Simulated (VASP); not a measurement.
# LaNi2As2: structure and properties in VASP

What structure and properties does PBEsol + U give LaNi2As2, and how near are they to the measured ones? The steps: magnetic order: ferromagnetic, magnetic order: antiferromagnetic within the cell, magnetic order: antiferromagnetic, q = (0, 0, 1/2), magnetic order: antiferromagnetic, q = (1/2, 1/2, 1/2), magnetic order: antiferromagnetic, q = (1/2, 0, 0), the orders side by side, full relaxation (PBEsol + U), second relaxation, density, ELF and potential (PBEsol + U), band structure (PBEsol + U), density of states (PBEsol + U), vibrations at Γ (PBEsol + U), volume scan with PBEsol + U, fit for PBEsol + U, electric field gradients (PBEsol + U) and bands along the symmetry lines (PBEsol + U), changed input. The start is a computed cell from the Materials Project.

Program: VASP 6.6.1. Level of theory: PBEsol, DFT+U (Ni d 4 eV), spin-polarised from a ferromagnetic start; plane waves and PAW (La, Ni, As), in the first sound run; inputs show where later runs differ. Results are calculated unless marked as measured.

**What experiment says.**

“Conventional type-II superconductivity in locally non-centrosymmetric LaRh2As2 single crystals” (2022, arxiv:2204.07740) quotes from earlier work for LaNi2As2, tetragonal ThCr2Si2-type (bulk crystal): lattice constant c 9.93 Å [Literature value quoted for comparison; compound has two polymorphs].

## Step 1: Starting point

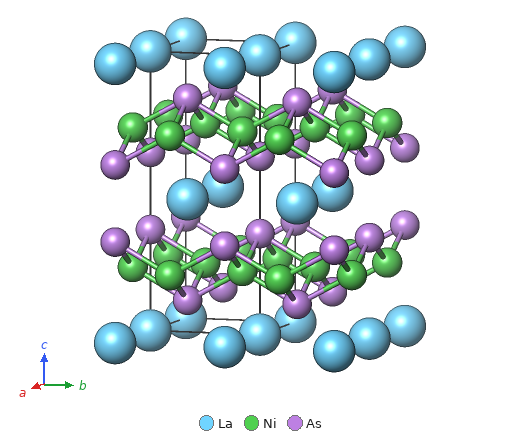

Start, viewed slightly off an axis; lanthanum blue, nickel green, arsenic purple. 2×2×1 cells are drawn. This picture shows the conventional cell, with its axes. Some periodic images of atoms are drawn too.

Structure file:

```xyz
5
Lattice="-2.0553 2.0553 5.0182 2.0553 -2.0553 5.0182 2.0553 2.0553 -5.0182" Properties=species:S:1:pos:R:3 pbc="T T T"
La    0.0000    0.0000    0.0000
Ni    2.0553    0.0000    2.5091
Ni    0.0000    2.0553    2.5091
As    0.0000    0.0000    6.4049
As    0.0000    0.0000    3.6316
```

## Step 2: Magnetic order: ferromagnetic

The properties of a magnet depend on its order, so a few collinear patterns are compared first on the cell as listed, beginning with all moments parallel. PBEsol restores the gradient expansion of exchange and is tuned for the cells of solids. A Hubbard U penalises fractional filling of the localised shell, which semilocal functionals favour.

Contents of INCAR:

```
SYSTEM = LaNi2As2
PREC = Accurate
ENCUT = 400
EDIFF = 1E-06
NELM = 150
ISMEAR = 1
SIGMA = 0.2
LREAL = .FALSE.
ALGO = Normal
GGA = PS
NBANDS = 31
ISPIN = 2
MAGMOM = 0 1 1 0 0
LDAU = .TRUE.
LDAUTYPE = 2
LDAUL = -1 2 -1
LDAUU = 0 4 0
LDAUJ = 0 0 0
LDAUPRINT = 1
LASPH = .TRUE.
LMAXMIX = 6
AMIX = 0.2
BMIX = 1E-04
AMIX_MAG = 0.8
BMIX_MAG = 1E-04
LORBIT = 11
LWAVE = .FALSE.
LCHARG = .FALSE.
KPAR = 8
ISIF = 2
```

Contents of POSCAR:

```
LaNi2As2
1.0
   -2.0553376152      2.0553376152      5.0182108307
    2.0553376152     -2.0553376152      5.0182108307
    2.0553376152      2.0553376152     -5.0182108307
La Ni As
1 2 2
Direct
    0.0000000000      0.0000000000      0.0000000000
    0.2500000000      0.7500000000      0.5000000000
    0.7500000000      0.2500000000      0.5000000000
    0.6381608600      0.6381608600      0.0000000000
    0.3618391400      0.3618391400      0.0000000000
```

Contents of KPOINTS:

```
Automatic mesh
0
Gamma
8 8 8
0 0 0
```

Potentials, in the order of the species: La, Ni and As (PBE family, release 64).

Launch:

```
> mpirun -np 8 vasp_std
```

The program printed:

```text
[banner, memory and clock lines left out]
running    8 mpi-ranks, on    1 nodes
 distrk:  each k-point on    1 cores,    8 groups
 distr:  one band on    1 cores,    1 groups

 POSCAR found type information on POSCAR LaNiAs
 POSCAR found :  3 types and       5 ions
|                                                                             |
|           W    W    AA    RRRRR   N    N  II  N    N   GGGG   !!!           |
|           W    W   A  A   R    R  NN   N  II  NN   N  G    G  !!!           |
|           W    W  A    A  R    R  N N  N  II  N N  N  G       !!!           |
|           W WW W  AAAAAA  RRRRR   N  N N  II  N  N N  G  GGG   !            |
|           WW  WW  A    A  R   R   N   NN  II  N   NN  G    G                |
|           W    W  A    A  R    R  N    N  II  N    N   GGGG   !!!           |
|                                                                             |
|     For optimal performance we recommend to set                             |
|       NCORE = 2 up to number-of-cores-per-socket                            |
|     NCORE specifies how many cores store one orbital (NPAR=cpu/NCORE).      |
|     This setting can greatly improve the performance of VASP for DFT.       |
|     The default, NCORE=1 might be grossly inefficient on modern             |
|     multi-core architectures or massively parallel machines. Do your        |
|     Unfortunately you need to use the default for GW and RPA                |
|     calculations (for HF NCORE is supported but not extensively tested      |
|     yet).                                                                   |
|                                                                             |

|                                                                             |
|               ----> ADVICE to this user running VASP <----                  |
|                                                                             |
|     You enforced a specific xc type in the INCAR file but a different       |
|     [... a line on the potential file left out ...]
|     I HOPE YOU KNOW WHAT YOU ARE DOING!                                     |
|                                                                             |

 LDA part: xc-table for (Slater+PW92), standard interpolation
 POSCAR, INCAR and KPOINTS ok, starting setup
 FFT: planning ... GRIDC
 FFT: planning ... GRID_SOFT
 FFT: planning ... GRID
 WAVECAR not read
 entering main loop
       N       E                     dE             d eps       ncg     rms          rms(c)
DAV:   1     0.279452323945E+03    0.27945E+03   -0.13418E+04  7684   0.149E+03
DAV:   2     0.935767596603E+01   -0.27009E+03   -0.24689E+03  7602   0.278E+02
DAV:   3    -0.259883369825E+02   -0.35346E+02   -0.33292E+02  8534   0.121E+02
DAV:   4    -0.285605540288E+02   -0.25722E+01   -0.25382E+01 12683   0.304E+01
DAV:   5    -0.286647003926E+02   -0.10415E+00   -0.10390E+00 10972   0.566E+00    0.155E+01
DAV:   6    -0.286649116694E+02   -0.21128E-03   -0.22934E+01 11934   0.572E+01    0.130E+01
DAV:   7    -0.275194022652E+02    0.11455E+01   -0.45498E+00 10897   0.301E+01    0.688E+00
DAV:   8    -0.277099117358E+02   -0.19051E+00   -0.34601E+00 13154   0.174E+01    0.510E+00
DAV:   9    -0.275268055797E+02    0.18311E+00   -0.10017E+00 11347   0.102E+01    0.180E+00
DAV:  10    -0.275251522518E+02    0.16533E-02   -0.10405E-01 13224   0.258E+00    0.118E+00
DAV:  11    -0.275336788371E+02   -0.85266E-02   -0.30502E-02 11326   0.151E+00    0.537E-01
DAV:  12    -0.275331998620E+02    0.47898E-03   -0.11992E-02 13691   0.116E+00    0.213E-01
DAV:  13    -0.275343269592E+02   -0.11271E-02   -0.45472E-03 13008   0.452E-01    0.133E-01
DAV:  14    -0.275343746095E+02   -0.47650E-04   -0.92643E-04 12810   0.249E-01    0.822E-02
DAV:  15    -0.275344566823E+02   -0.82073E-04   -0.22182E-04 12233   0.998E-02    0.525E-02
DAV:  16    -0.275344881236E+02   -0.31441E-04   -0.15394E-04 12884   0.109E-01    0.248E-02
DAV:  17    -0.275345040761E+02   -0.15952E-04   -0.58404E-05 12770   0.578E-02    0.138E-02
DAV:  18    -0.275345069587E+02   -0.28826E-05   -0.12515E-05 12906   0.183E-02    0.106E-02
DAV:  19    -0.275345086124E+02   -0.16537E-05   -0.62621E-06 10632   0.165E-02    0.439E-03
DAV:  20    -0.275345083873E+02    0.22504E-06   -0.13451E-06  5235   0.129E-02
   1 F= -.27534508E+02 E0= -.27535385E+02  d E =0.263032E-02  mag=     0.0001
```

Run time: 87 s. Hardware: 8 MPI ranks of Intel Xeon Platinum 8259CL at 2.50GHz (Skylake/Cascade Lake), shared host; peak memory 3.4 GiB; 11 min of CPU time.

The logs omit lines about the potential files and the build; timing stands in the text.

OUTCAR, selected parts (step 2):

```text
ion  position               nearest neighbor table
   1  0.000  0.000  0.000-   4 3.22   4 3.22   4 3.22   5 3.22   4 3.22   5 3.22   5 3.22   5 3.22
                             2 3.24   3 3.24   3 3.24   2 3.24   3 3.24   2 3.24   2 3.24   3 3.24
   2  0.250  0.750  0.500-   5 2.34   4 2.34   5 2.34   4 2.34   3 2.91   3 2.91   3 2.91   3 2.91
                             1 3.24   1 3.24   1 3.24   1 3.24
   3  0.750  0.250  0.500-   5 2.34   4 2.34   5 2.34   4 2.34   2 2.91   2 2.91   2 2.91   2 2.91
                             1 3.24   1 3.24   1 3.24   1 3.24
   4  0.638  0.638  0.000-   2 2.34   3 2.34   2 2.34   3 2.34   5 2.77   1 3.22   1 3.22   1 3.22
                             1 3.22
   5  0.362  0.362  0.000-   2 2.34   3 2.34   2 2.34   3 2.34   4 2.77   1 3.22   1 3.22   1 3.22
                             1 3.22

  LATTYP: Found a body centered tetragonal cell.
 ALAT       =     4.1106752304
 C/A-ratio  =     2.4415506210

 Subroutine GETGRP returns: Found 16 space group operations
 (whereof 16 operations were pure point group operations)

The static configuration has the point symmetry D_4h.

 Found     59 irreducible k-points:

   k-points           NKPTS =     59   k-points in BZ     NKDIM =     59   number of bands    NBANDS=     31

   dimension x,y,z NGX =    40 NGY =   40 NGZ =   40
   dimension x,y,z NGXF=    80 NGYF=   80 NGZF=   80

   ENCUT  =  400.0 eV  29.40 Ry    5.42 a.u.   9.46  9.46  9.46*2*pi/ulx,y,z

   NELECT =      41.0000    total number of electrons

 k-points in reciprocal lattice and weights: Automatic mesh
   0.00000000  0.00000000  0.00000000       0.002
   0.12500000  0.00000000  0.00000000       0.016
   0.25000000  0.00000000  0.00000000       0.016
   0.37500000  0.00000000 -0.00000000       0.016
   0.50000000  0.00000000  0.00000000       0.008
   0.12500000  0.12500000  0.00000000       0.016
   0.25000000  0.12500000 -0.00000000       0.031
   0.37500000  0.12500000 -0.00000000       0.031
   0.50000000  0.12500000  0.00000000       0.031
[...]
-0.37500000 -0.37500000  0.37500000       0.004
   0.50000000  0.50000000  0.50000000       0.002

atom =   2  type =  2  l = 2

 onsite density matrix

spin component  1

  0.9224  0.0000 -0.0000  0.0000  0.0000
  0.0000  0.8632 -0.0000  0.0000  0.0000
 -0.0000 -0.0000  0.8763 -0.0000  0.0000
  0.0000  0.0000 -0.0000  0.8632 -0.0000
  0.0000  0.0000  0.0000 -0.0000  0.8420

spin component  2

  0.9224  0.0000 -0.0000  0.0000  0.0000
  0.0000  0.8633 -0.0000  0.0000  0.0000
 -0.0000 -0.0000  0.8764 -0.0000  0.0000
  0.0000  0.0000 -0.0000  0.8633 -0.0000
  0.0000  0.0000  0.0000 -0.0000  0.8421

 occupancies and eigenvectors

  o =  0.8420  v =  0.0000  0.0000 -0.0000 -0.0000 -1.0000  0.0000  0.0000  0.0000  0.0000  0.0000      0.0000  0.0000  0.0000  0.0000  0.0000  0.0000  0.0000  0.0000  0.0000  0.0000
  o =  0.8421  v =  0.0000  0.0000  0.0000  0.0000  0.0000  0.0000 -0.0000 -0.0000  0.0000  1.0000      0.0000  0.0000  0.0000  0.0000  0.0000  0.0000  0.0000  0.0000  0.0000  0.0000
  o =  0.8632  v =  0.0000 -0.8864  0.0000 -0.4629 -0.0000  0.0000  0.0000  0.0000  0.0000  0.0000      0.0000  0.0000  0.0000  0.0000  0.0000  0.0000  0.0000  0.0000  0.0000  0.0000
  o =  0.8632  v =  0.0000 -0.4629 -0.0000  0.8864 -0.0000  0.0000  0.0000  0.0000  0.0000  0.0000      0.0000  0.0000  0.0000  0.0000  0.0000  0.0000  0.0000  0.0000  0.0000  0.0000
  o =  0.8633  v =  0.0000  0.0000  0.0000  0.0000  0.0000  0.0000 -0.4530 -0.0000 -0.8915  0.0000      0.0000  0.0000  0.0000  0.0000  0.0000  0.0000  0.0000  0.0000  0.0000  0.0000
  o =  0.8633  v =  0.0000  0.0000  0.0000  0.0000  0.0000  0.0000 -0.8915 -0.0000  0.4530 -0.0000      0.0000  0.0000  0.0000  0.0000  0.0000  0.0000  0.0000  0.0000  0.0000  0.0000
  o =  0.8763  v =  0.0000 -0.0000  1.0000  0.0000 -0.0000  0.0000  0.0000  0.0000  0.0000  0.0000      0.0000  0.0000  0.0000  0.0000  0.0000  0.0000  0.0000  0.0000  0.0000  0.0000
  o =  0.8764  v =  0.0000  0.0000  0.0000  0.0000  0.0000  0.0000  0.0000 -1.0000  0.0000 -0.0000      0.0000  0.0000  0.0000  0.0000  0.0000  0.0000  0.0000  0.0000  0.0000  0.0000
  o =  0.9224  v =  1.0000  0.0000  0.0000  0.0000  0.0000  0.0000  0.0000  0.0000  0.0000  0.0000      0.0000  0.0000  0.0000  0.0000  0.0000  0.0000  0.0000  0.0000  0.0000  0.0000
  o =  0.9224  v =  0.0000  0.0000  0.0000  0.0000  0.0000  1.0000  0.0000  0.0000  0.0000  0.0000      0.0000  0.0000  0.0000  0.0000  0.0000  0.0000  0.0000  0.0000  0.0000  0.0000

atom =   3  type =  2  l = 2

 onsite density matrix

spin component  1

  0.9224  0.0000 -0.0000  0.0000 -0.0000
  0.0000  0.8632 -0.0000  0.0000  0.0000
 -0.0000 -0.0000  0.8763 -0.0000 -0.0000
  0.0000  0.0000 -0.0000  0.8632 -0.0000
 -0.0000  0.0000 -0.0000 -0.0000  0.8420

spin component  2

  0.9224  0.0000 -0.0000  0.0000 -0.0000
  0.0000  0.8633 -0.0000  0.0000  0.0000
 -0.0000 -0.0000  0.8764 -0.0000 -0.0000
  0.0000  0.0000 -0.0000  0.8633 -0.0000
 -0.0000  0.0000 -0.0000 -0.0000  0.8421

 occupancies and eigenvectors

  o =  0.8420  v =  0.0000  0.0000 -0.0000 -0.0000 -1.0000  0.0000  0.0000  0.0000  0.0000  0.0000      0.0000  0.0000  0.0000  0.0000  0.0000  0.0000  0.0000  0.0000  0.0000  0.0000
  o =  0.8421  v =  0.0000  0.0000  0.0000  0.0000  0.0000  0.0000 -0.0000  0.0000  0.0000 -1.0000      0.0000  0.0000  0.0000  0.0000  0.0000  0.0000  0.0000  0.0000  0.0000  0.0000
  o =  0.8632  v =  0.0000  0.5213 -0.0000 -0.8534  0.0000  0.0000  0.0000  0.0000  0.0000  0.0000      0.0000  0.0000  0.0000  0.0000  0.0000  0.0000  0.0000  0.0000  0.0000  0.0000
  o =  0.8632  v =  0.0000 -0.8534  0.0000 -0.5213 -0.0000  0.0000  0.0000  0.0000  0.0000  0.0000      0.0000  0.0000  0.0000  0.0000  0.0000  0.0000  0.0000  0.0000  0.0000  0.0000
  o =  0.8633  v =  0.0000  0.0000  0.0000  0.0000  0.0000  0.0000 -0.8161 -0.0000 -0.5780  0.0000      0.0000  0.0000  0.0000  0.0000  0.0000  0.0000  0.0000  0.0000  0.0000  0.0000
  o =  0.8633  v =  0.0000  0.0000  0.0000  0.0000  0.0000  0.0000  0.5780  0.0000 -0.8161 -0.0000      0.0000  0.0000  0.0000  0.0000  0.0000  0.0000  0.0000  0.0000  0.0000  0.0000
  o =  0.8763  v =  0.0000 -0.0000 -1.0000  0.0000  0.0000  0.0000  0.0000  0.0000  0.0000  0.0000      0.0000  0.0000  0.0000  0.0000  0.0000  0.0000  0.0000  0.0000  0.0000  0.0000
  o =  0.8764  v =  0.0000  0.0000  0.0000  0.0000  0.0000  0.0000  0.0000 -1.0000 -0.0000 -0.0000      0.0000  0.0000  0.0000  0.0000  0.0000  0.0000  0.0000  0.0000  0.0000  0.0000
  o =  0.9224  v =  1.0000  0.0000  0.0000  0.0000  0.0000  0.0000  0.0000  0.0000  0.0000  0.0000      0.0000  0.0000  0.0000  0.0000  0.0000  0.0000  0.0000  0.0000  0.0000  0.0000
  o =  0.9224  v =  0.0000  0.0000  0.0000  0.0000  0.0000  1.0000  0.0000  0.0000  0.0000  0.0000      0.0000  0.0000  0.0000  0.0000  0.0000  0.0000  0.0000  0.0000  0.0000  0.0000

 average (electrostatic) potential at core
       1 -94.9714       2 -81.1347       3 -81.1347       4 -45.8815       5 -45.8815

 E-fermi :   8.7638

 spin component 1
 k-point     1 :       0.0000    0.0000    0.0000
  band No.  band energies     occupation
    ...
     16       6.9919      1.00000
     17       6.9919      1.00000
     18       7.0376      1.00000
     19       7.3494      1.00000
     20       7.9998      1.00000
     21       9.3533     -0.00013
     22       9.3533     -0.00013
     23      10.4999     -0.00000
     24      11.1597     -0.00000
     25      11.2349     -0.00000
    ...

 k-point     2 :       0.1250    0.0000    0.0000
  band No.  band energies     occupation
    ...
     16       6.8772      1.00000
     17       6.9557      1.00000
     18       6.9631      1.00000
     19       7.5393      1.00000
     20       7.9603      1.00000
     21       9.1214     -0.01490
     22       9.4008     -0.00003
     23      10.7024     -0.00000
     24      11.1579     -0.00000
     25      11.2389     -0.00000
    ...

 k-point     3 :       0.2500    0.0000    0.0000
  band No.  band energies     occupation
    ...
     16       6.7516      1.00000
     17       6.7612      1.00000
     18       6.9699      1.00000
     19       7.8963      1.00000
     20       7.9285      1.00000
     21       8.8275      0.24488
     22       9.8759     -0.00000
     23      10.6927     -0.00000
     24      11.1502     -0.00000
     25      11.1655     -0.00000
    ...

 k-point     4 :       0.3750    0.0000   -0.0000
  band No.  band energies     occupation
    ...
     16       6.5348      1.00000
     17       6.6690      1.00000
     18       6.9938      1.00000
     19       8.0256      1.00000
     20       8.2532      1.00091
     21       9.0426     -0.03199
     22      10.0374     -0.00000
     23      10.5696     -0.00000
     24      10.9333     -0.00000
     25      11.1364     -0.00000
    ...

 k-point     5 :       0.5000    0.0000    0.0000
  band No.  band energies     occupation
    ...
     15       6.3696      1.00000
     16       6.4636      1.00000
     17       6.6446      1.00000
     18       6.9861      1.00000
     19       7.9980      1.00000
     20       8.9770     -0.03069
     21       9.1284     -0.01356
     22       9.3620     -0.00010
     23      10.6376     -0.00000
     24      10.8500     -0.00000
    ...

 k-point     6 :       0.1250    0.1250    0.0000
  band No.  band energies     occupation
    ...
     17       6.9095      1.00000
     18       7.0740      1.00000
     19       7.5535      1.00000
     20       8.0844      1.00001
     21       8.7282      0.64794
     22       9.9090     -0.00000
     23      10.8769     -0.00000
     24      11.0834     -0.00000
     25      11.2252     -0.00000
     26      11.2576     -0.00000
    ...

  Total       -1.9946785     -1.9946785     -2.6168887      0.0000000      0.0000000      0.0000000
  in kB      -37.6884473    -37.6884473    -49.4447977      0.0000000      0.0000000      0.0000000
  external PRESSURE =     -41.6072308 kB  Pullay stress =       0.0000000 kB

  energy-cutoff  :      400.00
  volume of cell :       84.80
      direct lattice vectors                 reciprocal lattice vectors
    -2.055337615  2.055337615  5.018210831     0.000000000  0.243269036  0.099637105
     2.055337615 -2.055337615  5.018210831     0.243269036  0.000000000  0.099637105
     2.055337615  2.055337615 -5.018210831     0.243269036  0.243269036  0.000000000

 POSITION                                       TOTAL-FORCE (eV/Angst)
 -----------------------------------------------------------------------------------
      0.00000      0.00000      0.00000        -0.000000     -0.000000      0.000000
      2.05534      0.00000      2.50911        -0.000000     -0.000000     -0.000000
      0.00000      2.05534      2.50911        -0.000000     -0.000000      0.000000
      0.00000      0.00000      6.40485         0.000000      0.000000     -0.005930
      0.00000      0.00000      3.63157         0.000000      0.000000      0.005930
 -----------------------------------------------------------------------------------
    total drift:                                0.000000     -0.000000     -0.000000

  FREE ENERGIE OF THE ION-ELECTRON SYSTEM (eV)
  ---------------------------------------------------
  free  energy   TOTEN  =       -27.5345083873 eV

  energy  without entropy=      -27.5371387110  energy(sigma->0) =      -27.53538516

 total charge
# of ion       s       p       d       f       tot
--------------------------------------------------
    1        2.023   5.633   0.748   0.144   8.549
    2        0.430   0.480   8.700   0.000   9.609
    3        0.430   0.480   8.700   0.000   9.609
    4        1.207   1.519   0.082   0.000   2.807
    5        1.207   1.519   0.082   0.000   2.807
--------------------------------------------------
tot          5.296   9.630  18.312   0.144  33.382

 magnetization (x)
# of ion       s       p       d       f       tot
--------------------------------------------------
    1        0.000   0.000   0.000   0.000   0.000
    2       -0.000  -0.000  -0.000   0.000  -0.000
    3       -0.000  -0.000  -0.000   0.000  -0.000
    4       -0.000   0.000   0.000   0.000   0.000
    5       -0.000   0.000   0.000   0.000   0.000
--------------------------------------------------
tot         -0.000   0.000  -0.000   0.000  -0.000

[... 6 further parts left out ...]
```

A U on the itinerant d states of such a compound is hard to justify; it moves the bands at the Fermi level. The PAW data sets were made with PBE, which is usual practice but a small mismatch for other functionals. At this level the cell is under a tension of 4.2 GPa, so at these settings it is away from equilibrium.

This step gave:

```
SCF cycles              : 20
electrons               : 41
bands                   : 31
irreducible k-points    : 59
symmetry operations     : 16
free energy (TOTEN)     : -27.53 eV
energy at zero smearing : -27.54 eV
Fermi energy            : 8.764 eV
pressure                : -4.161 GPa
metallic                : yes
```

The spin moment in the PAW sphere vanishes on all atoms.

The moments fall under 0.1 μB, and the mesh shows no gap.

(Part 1 of 15 ends here.)

[Lines on the potential files, build, host, timing and source positions are cut from VASP's logs without a mark.]

[Logs are printed without paths, hosts, clocks, repeated set-up lines and the standing remarks that a program may print on its own settings, such as how far it seeks lower states.]

[Hosts, paths, dates, database ids (printed as entryN), source tags and the programs' standing remarks are cut or masked in the printed files.]

[A measured line is paired with the nearest computed mode of its activity, which favours agreement.]

[In band tables of VASP the shares of atoms and orbitals are scaled to a sum of 1 inside the atoms' spheres.]
